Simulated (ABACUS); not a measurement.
# Band-structure run, with input and output: Pb

System: Pb (Fm-3m, 1 atom in the cell).
Method: Kohn-Sham DFT of a periodic cell, TM, SG15 ONCV 1.2 PBE, no spin polarisation (ABACUS 3.10.1).

The structure derives from an entry of the Crystallography Open Database. It belongs to a series of runs on one base structure; here: bands on the converged density.

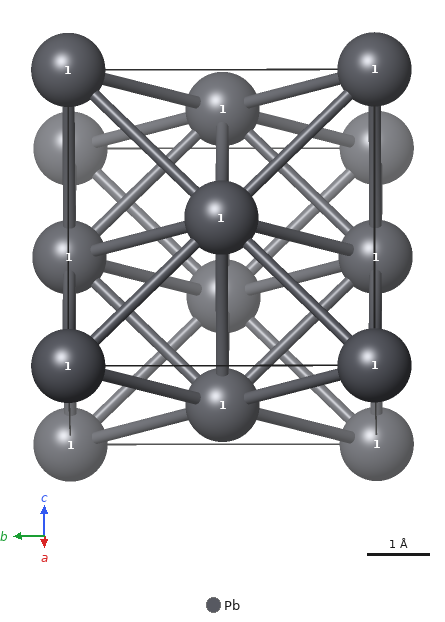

Figure 1. The structure (ball-and-stick view of the cell 4 times as large as that of the calculation, set on its symmetry axes, seen at an oblique angle; atoms are numbered from 1 in the order of the input).

Input:
```
INPUT_PARAMETERS
suffix              Pb
calculation         nscf
basis_type          pw
pseudo_dir          ./
symmetry            -1
dft_functional      MGGA_X_TM+MGGA_C_TM
ecutwfc             73.0
pseudo_rcut         10
nspin               1
nbands              17
ks_solver           dav
smearing_method     fd
smearing_sigma      0.00367493
scf_thr             1e-08
scf_nmax            100
mixing_type         broyden
mixing_beta         0.7
mixing_tau          1
init_chg            file
pw_diag_thr         1e-07
out_band            1
kpar                4
```

File STRU:
```
ATOMIC_SPECIES
Pb 207.2000 Pb_ONCV_PBE-1.2.upf

LATTICE_CONSTANT
1.8897261246

LATTICE_VECTORS
0.0000000000 2.4750200000 2.4750200000
2.4750200000 0.0000000000 2.4750200000
2.4750200000 2.4750200000 0.0000000000

ATOMIC_POSITIONS
Direct

Pb
0.0
1
0.0000000000 0.0000000000 0.0000000000 1 1 1
```

File KPT:
```
K_POINTS
12
Line
0.00000000 0.00000000 0.00000000 10 // G
0.50000000 0.00000000 0.50000000 10 // X
0.50000000 0.25000000 0.75000000 10 // W
0.37500000 0.37500000 0.75000000 10 // K
0.00000000 0.00000000 0.00000000 10 // G
0.50000000 0.50000000 0.50000000 10 // L
0.62500000 0.25000000 0.62500000 10 // U
0.50000000 0.25000000 0.75000000 10 // W
0.50000000 0.50000000 0.50000000 10 // L
0.37500000 0.37500000 0.75000000 1 // K
0.62500000 0.25000000 0.62500000 10 // U
0.50000000 0.00000000 0.50000000 1 // X
```

Launched with:
```bash
OMP_NUM_THREADS=1 mpirun -np 4 abacus > log
```

Output:
```
ABACUS v3.10.1

               Atomic-orbital Based Ab-initio Computation at UStc

 ------------------------------------------------------------------------------------

 READING GENERAL INFORMATION
                           global_out_dir = OUT.Pb/
                           global_in_card = INPUT
                               pseudo_dir = ./
                              orbital_dir =
                                    DSIZE = 4
                                    GSIZE = 1

 READING UNITCELL INFORMATION
                                    ntype = 1
                  lattice constant (Bohr) = 1.88973
              lattice constant (Angstrom) = 1

 READING ATOM TYPE 1
                               atom label = Pb
                      L=0, number of zeta = 1
                      L=1, number of zeta = 1
                      L=2, number of zeta = 1
             number of atom for this type = 1

                        TOTAL ATOM NUMBER = 1
DIRECT COORDINATES
    atom                   x                   y                   z     mag                  vx                  vy                  vz
taud_Pb1            0.0000000000        0.0000000000        0.0000000000  0.0000        0.0000000000        0.0000000000        0.0000000000

                          Volume (Bohr^3) = 204.627
                             Volume (A^3) = 30.3225

 Lattice vectors: (Cartesian coordinate: in unit of a_0)
                   +0            +2.47502            +2.47502
             +2.47502                  +0            +2.47502
             +2.47502            +2.47502                  +0
 Reciprocal vectors: (Cartesian coordinate: in unit of 2 pi/a_0)
            -0.202019           +0.202019           +0.202019
            +0.202019           -0.202019           +0.202019
            +0.202019           +0.202019           -0.202019
 The esolver type has been set to : ksdft_pw

                PAO radial cut off (Bohr) = 10

 Read in pseudopotential file is Pb_ONCV_PBE-1.2.upf
                     pseudopotential type = NC
          exchange-correlation functional = PBE
                 nonlocal core correction = 0
                        valence electrons = 14
                                     lmax = 3
                           number of zeta = 0
                     number of projectors = 8
                           L of projector = 0
                           L of projector = 0
                           L of projector = 1
                           L of projector = 1
                           L of projector = 2
                           L of projector = 2
                           L of projector = 3
                           L of projector = 3
 XC functional updated to : MGGA_X_TM+MGGA_C_TM
          exchange-correlation functional = MGGA_X_TM+MGGA_C_TM
     initial pseudo atomic orbital number = 0

 SETUP THE ELECTRONS NUMBER
            electron number of element Pb = 14
      total electron number of element Pb = 14
            AUTOSET number of electrons:  = 14
                           occupied bands = 7
                                   NBANDS = 17
                                   NLOCAL = 9

%%%%%%%%%%%%%%%%%%%%%%%%%%%%%%%%%%%%%%%%%%%%%%%%%%%%%%%%%%%%%%%%%%%%%%%%%%%%%%%%%%%%%%%%%%%%%%%%%%%%%%%%%%
 Warning: the number of valence electrons in pseudopotential > 4 for Pb: [Xe] 4f14 5d10 6s2 6p2
 Pseudopotentials with additional electrons can yield (more) accurate outcomes, but may be less efficient.
 If you're confident that your chosen pseudopotential is appropriate, you can safely ignore this warning.
%%%%%%%%%%%%%%%%%%%%%%%%%%%%%%%%%%%%%%%%%%%%%%%%%%%%%%%%%%%%%%%%%%%%%%%%%%%%%%%%%%%%%%%%%%%%%%%%%%%%%%%%%%

 SETUP THE PLANE WAVE BASIS
 energy cutoff for charge/potential (unit:Ry) = 292
            fft grid for charge/potential = [ 36, 36, 36 ]
                        fft grid division = [ 1, 1, 1 ]
        big fft grid for charge/potential = [ 36, 36, 36 ]
                                     nbxx = 46656
                                     nrxx = 46656

 SETUP PLANE WAVES FOR CHARGE/POTENTIAL
                    number of plane waves = 17153
                         number of sticks = 871

 PARALLEL PW FOR CHARGE/POTENTIAL
     PROC   COLUMNS(POT)             PW
        1            871          17153
 --------------- sum -------------------
        1            871          17153
                            number of |g| = 217
                                  max |g| = 26.2826
                                  min |g| = 0

----------- Double Check Mixing Parameters Begin ------------
mixing_type: broyden
mixing_beta: 0.7
mixing_gg0: 1
mixing_gg0_min: 0.1
mixing_ndim: 8
----------- Double Check Mixing Parameters End ------------

 SETUP K-POINTS
                                    nspin = 1
                                   nkstot = 102
K-POINTS DIRECT COORDINATES
 KPOINTS    DIRECT_X    DIRECT_Y    DIRECT_Z  WEIGHT
       1  0.00000000  0.00000000  0.00000000  1.0000
       2  0.05000000  0.00000000  0.05000000  1.0000
       3  0.10000000  0.00000000  0.10000000  1.0000
       4  0.15000000  0.00000000  0.15000000  1.0000
       5  0.20000000  0.00000000  0.20000000  1.0000
       6  0.25000000  0.00000000  0.25000000  1.0000
       7  0.30000000  0.00000000  0.30000000  1.0000
       8  0.35000000  0.00000000  0.35000000  1.0000
       9  0.40000000  0.00000000  0.40000000  1.0000
      10  0.45000000  0.00000000  0.45000000  1.0000
      11  0.50000000  0.00000000  0.50000000  1.0000
      12  0.50000000  0.02500000  0.52500000  1.0000
      13  0.50000000  0.05000000  0.55000000  1.0000
      14  0.50000000  0.07500000  0.57500000  1.0000
      15  0.50000000  0.10000000  0.60000000  1.0000
      16  0.50000000  0.12500000  0.62500000  1.0000
      17  0.50000000  0.15000000  0.65000000  1.0000
      18  0.50000000  0.17500000  0.67500000  1.0000
      19  0.50000000  0.20000000  0.70000000  1.0000
      20  0.50000000  0.22500000  0.72500000  1.0000
      21  0.50000000  0.25000000  0.75000000  1.0000
      22  0.48750000  0.26250000  0.75000000  1.0000
      23  0.47500000  0.27500000  0.75000000  1.0000
      24  0.46250000  0.28750000  0.75000000  1.0000
      25  0.45000000  0.30000000  0.75000000  1.0000
      26  0.43750000  0.31250000  0.75000000  1.0000
      27  0.42500000  0.32500000  0.75000000  1.0000
      28  0.41250000  0.33750000  0.75000000  1.0000
      29  0.40000000  0.35000000  0.75000000  1.0000
      30  0.38750000  0.36250000  0.75000000  1.0000
[... 72 further k points ...]

           k-point number in this process = 26
       minimum distributed K point number = 25

[... K-POINTS CARTESIAN COORDINATES: 26 rows ...]

[... K-POINTS DIRECT COORDINATES: 26 rows ...]

 SETUP PLANE WAVES FOR WAVE FUNCTIONS
     energy cutoff for wavefunc (unit:Ry) = 73
              fft grid for wave functions = [ 36, 36, 36 ]
                    number of plane waves = 2733
                         number of sticks = 253

 PARALLEL PW FOR WAVE FUNCTIONS
     PROC   COLUMNS(POT)             PW
        1            253           2733
 --------------- sum -------------------
        1            253           2733

 SETUP NONLOCAL PSEUDOPOTENTIALS IN PLANE WAVE BASIS
 Pb non-local projectors:
 projector 1 L=0
 projector 2 L=0
 projector 3 L=1
 projector 4 L=1
 projector 5 L=2
 projector 6 L=2
 projector 7 L=3
 projector 8 L=3
      TOTAL NUMBER OF NONLOCAL PROJECTORS = 32

 Init Non-Local PseudoPotential table :
 Init Non-Local-Pseudopotential done.

                                     npwx = 2180

 -------------------------------------------
 NONSELF-CONSISTENT
 -------------------------------------------
                                 init_chg = file
 try to read charge from file
 Read in the charge density: OUT.Pb//Pb-CHARGE-DENSITY.restart
 try to read kinetic energy density from file
 Read in the kinetic energy density: OUT.Pb//Pb-TAU-DENSITY.restart

 PW ALGORITHM --------------- ION=   1  ELEC=   1--------------------------------
 k(1/102) Iter steps (avg)=12 threshold=1e-07
 k(2/102) Iter steps (avg)=11 threshold=1e-07
 k(3/102) Iter steps (avg)=12 threshold=1e-07
 k(4/102) Iter steps (avg)=13 threshold=1e-07
 k(5/102) Iter steps (avg)=16 threshold=1e-07
 k(6/102) Iter steps (avg)=19 threshold=1e-07
 k(7/102) Iter steps (avg)=21 threshold=1e-07
 k(8/102) Iter steps (avg)=21 threshold=1e-07
 k(9/102) Iter steps (avg)=24 threshold=1e-07
 k(10/102) Iter steps (avg)=22 threshold=1e-07
 k(11/102) Iter steps (avg)=24 threshold=1e-07
 k(12/102) Iter steps (avg)=23 threshold=1e-07
 k(13/102) Iter steps (avg)=23 threshold=1e-07
 k(14/102) Iter steps (avg)=22 threshold=1e-07
 k(15/102) Iter steps (avg)=22 threshold=1e-07
 k(16/102) Iter steps (avg)=21 threshold=1e-07
 k(17/102) Iter steps (avg)=22 threshold=1e-07
 k(18/102) Iter steps (avg)=21 threshold=1e-07
 k(19/102) Iter steps (avg)=18 threshold=1e-07
 k(20/102) Iter steps (avg)=22 threshold=1e-07
 k(21/102) Iter steps (avg)=22 threshold=1e-07
 k(22/102) Iter steps (avg)=22 threshold=1e-07
 k(23/102) Iter steps (avg)=20 threshold=1e-07
 k(24/102) Iter steps (avg)=21 threshold=1e-07
 k(25/102) Iter steps (avg)=19 threshold=1e-07
 k(26/102) Iter steps (avg)=22 threshold=1e-07
[... levels at 26 k points of this process ...]

 Density error is 0.00000000000
                          Error Threshold = 1.00000000000e-07
----------------------------------------------------------
     Energy           Rydberg                 eV
----------------------------------------------------------
 E_KohnSham     -112.6859124287      -1533.1704933592
 E_KS(sigma->0) -112.6854509543      -1533.1642146780
 E_Harris       -112.6859124287      -1533.1704933592
 E_band         -1.1910994204        -16.2057390025
 E_one_elec     -22.4620933058       -305.6124579664
 E_Hartree      19.6456966092        267.2934150639
 E_xc           -13.8014727480       -187.7786701646
 E_Ewald        -96.0671200353       -1307.0602229297
 E_entropy(-TS) -0.0009229488        -0.0125573623
 E_descf        0.0000000000         0.0000000000
 E_exx          0.0000000000         0.0000000000
 E_Fermi        0.8219644546         11.1834001366
----------------------------------------------------------

 charge density convergence is achieved
 final etot is -1533.1704934 eV
 EFERMI = 11.183400137 eV

 STATE ENERGY(eV) AND OCCUPATIONS    NSPIN == 1
 1/26 kpoint (Cartesian) = 0.0000 0.0000 0.0000 (2109 pws)
       1       -4.59878      0.0196078
       2       -4.59878      0.0196078
       3       -4.59878      0.0196078
       4       -4.46543      0.0196078
       5       -4.46543      0.0196078
       6       0.652569      0.0196078
       7        19.6725    3.60911e-76
       8        19.6725    3.60911e-76
       9        19.6725    3.60911e-76
      10        21.8010        0.00000
      11        23.2466        0.00000
      12        24.6587        0.00000
      13        24.6587        0.00000
      14        24.6587        0.00000
      15        26.7125        0.00000
      16        26.7125        0.00000
      17        26.7125        0.00000

 2/26 kpoint (Cartesian) = 0.0000 0.020202 0.0000 (2121 pws)
       1       -4.60282      0.0196078
       2       -4.59169      0.0196078
       3       -4.59169      0.0196078
       4       -4.46957      0.0196078
       5       -4.46244      0.0196078
       6       0.715926      0.0196078
       7        19.2010    4.49189e-72
       8        19.3775    1.31615e-73
       9        19.3775    1.31615e-73
      10        21.5857        0.00000
      11        23.7773        0.00000
      12        24.9856        0.00000
      13        25.0250        0.00000
      14        25.0250        0.00000
      15        25.8203        0.00000
      16        26.7942        0.00000
      17        26.7942        0.00000

 3/26 kpoint (Cartesian) = 0.0000 0.040404 0.0000 (2141 pws)
       1       -4.61454      0.0196078
       2       -4.57100      0.0196078
       3       -4.57100      0.0196078
       4       -4.48198      0.0196078
       5       -4.45375      0.0196078
       6       0.906090      0.0196078
       7        18.2116    1.76304e-63
       8        18.6796    1.51755e-67
       9        18.6796    1.51755e-67
      10        21.1192    9.80291e-89
      11        23.8522        0.00000
      12        25.3715        0.00000
      13        25.7852        0.00000
      14        25.9321        0.00000
      15        25.9321        0.00000
      16        27.0415        0.00000
      17        27.0415        0.00000

 4/26 kpoint (Cartesian) = 0.0000 0.060606 0.0000 (2145 pws)
       1       -4.63275      0.0196078
       2       -4.53841      0.0196078
       3       -4.53841      0.0196078
       4       -4.50240      0.0196078
       5       -4.44018      0.0196078
       6        1.22299      0.0196078
       7        17.0675    1.52672e-53
       8        17.8425    2.83440e-60
       9        17.8425    2.83440e-60
      10        20.6092    2.63732e-84
      11        22.3101        0.00000
      12        26.8458        0.00000
      13        26.8677        0.00000
      14        27.0696        0.00000
      15        27.0696        0.00000
      16        27.4928        0.00000
      17        27.4928        0.00000

 5/26 kpoint (Cartesian) = 0.0000 0.080807 0.0000 (2149 pws)
       1       -4.65565      0.0196078
       2       -4.52986      0.0196078
       3       -4.49668      0.0196078
       4       -4.49668      0.0196078
       5       -4.42305      0.0196078
       6        1.66543      0.0196078
       7        15.8422    6.70891e-43
       8        17.0074    5.08185e-53
       9        17.0074    5.08185e-53
      10        20.1376    3.28966e-80
      11        20.8749    1.29811e-86
      12        27.8966        0.00000
      13        27.8966        0.00000
      14        28.0784        0.00000
      15        28.5334        0.00000
      16        28.5334        0.00000
      17        28.6159        0.00000

 6/26 kpoint (Cartesian) = 0.0000 0.10101 0.0000 (2141 pws)
       1       -4.68094      0.0196078
       2       -4.56232      0.0196078
       3       -4.44955      0.0196078
       4       -4.44955      0.0196078
       5       -4.40399      0.0196078
       6        2.22975      0.0196078
       7        14.5401    1.37025e-31
       8        16.2411    2.30115e-46
       9        16.2411    2.30115e-46
      10        19.7048    1.89012e-76
      11        19.7315    1.10826e-76
      12        28.6018        0.00000
      13        28.6018        0.00000
      14        29.4447        0.00000
      15        29.8836        0.00000
      16        29.8836        0.00000
      17        30.2784        0.00000

[... levels at 20 further k points ...]

 --------------------------------------------
 !FINAL_ETOT_IS -1533.170493359153 eV
 --------------------------------------------

 Output bands in file: OUT.Pb/BANDS_1.dat
```

Standard output:
```
ABACUS v3.10.1

               Atomic-orbital Based Ab-initio Computation at UStc
Local thread limit: 96

 dft_functional readin is: MGGA_X_TM+MGGA_C_TM
 dft_functional in pseudopot file is: PBE
 Please make sure this is what you need

%%%%%%%%%%%%%%%%%%%%%%%%%%%%%%%%%%%%%%%%%%%%%%%%%%%%%%%%%%%%%%%%%%%%%%%%%%%%%%%%%%%%%%%%%%%%%%%%%%%%%%%%%
 Warning: the number of valence electrons in pseudopotential > 4 for Pb: [Xe] 4f14 5d10 6s2 6p2
 Pseudopotentials with additional electrons can yield (more) accurate outcomes, but may be less efficient.
 If you're confident that your chosen pseudopotential is appropriate, you can safely ignore this warning.
%%%%%%%%%%%%%%%%%%%%%%%%%%%%%%%%%%%%%%%%%%%%%%%%%%%%%%%%%%%%%%%%%%%%%%%%%%%%%%%%%%%%%%%%%%%%%%%%%%%%%%%%%

 UNIFORM GRID DIM        : 36 * 36 * 36
 UNIFORM GRID DIM(BIG)   : 36 * 36 * 36
func,idMGGA_X_TM 540
func,idMGGA_C_TM 251
 ---------------------------------------------------------
 ---------------------------------------------------------
 SPIN    KPOINTS         PROCESSORS  THREADS
 1       102             4           4
 ---------------------------------------------------------
 Use plane wave basis
 ---------------------------------------------------------
 ELEMENT NATOM       XC
 Pb      1
 ---------------------------------------------------------
 Initial plane wave basis and FFT box
 ---------------------------------------------------------
 -------------------------------------------
 NONSELF-CONSISTENT :
 -------------------------------------------
 START CHARGE      : file
 ITER       ETOT/eV          EDIFF/eV         DRHO         DKIN     TIME/s
 DA1     -1.53317049e+03   0.00000000e+00   0.0000e+00   0.0000e+00  17.59
```

Results in brief:

- outcome: converged
- space group (tolerance 0.01 Å): Fm-3m (225)
- electrons treated: 14
- Fermi energy of the self-consistent step: 12.422 eV
- hardware: 4 threads of Intel Xeon (Emerald Rapids), 16 GiB of memory available, shared host
- wall time: 18 s (CPU time 72 s)
- peak memory: 0.36 GiB

Notes:

Spin–orbit coupling is left out, which matters for Pb.
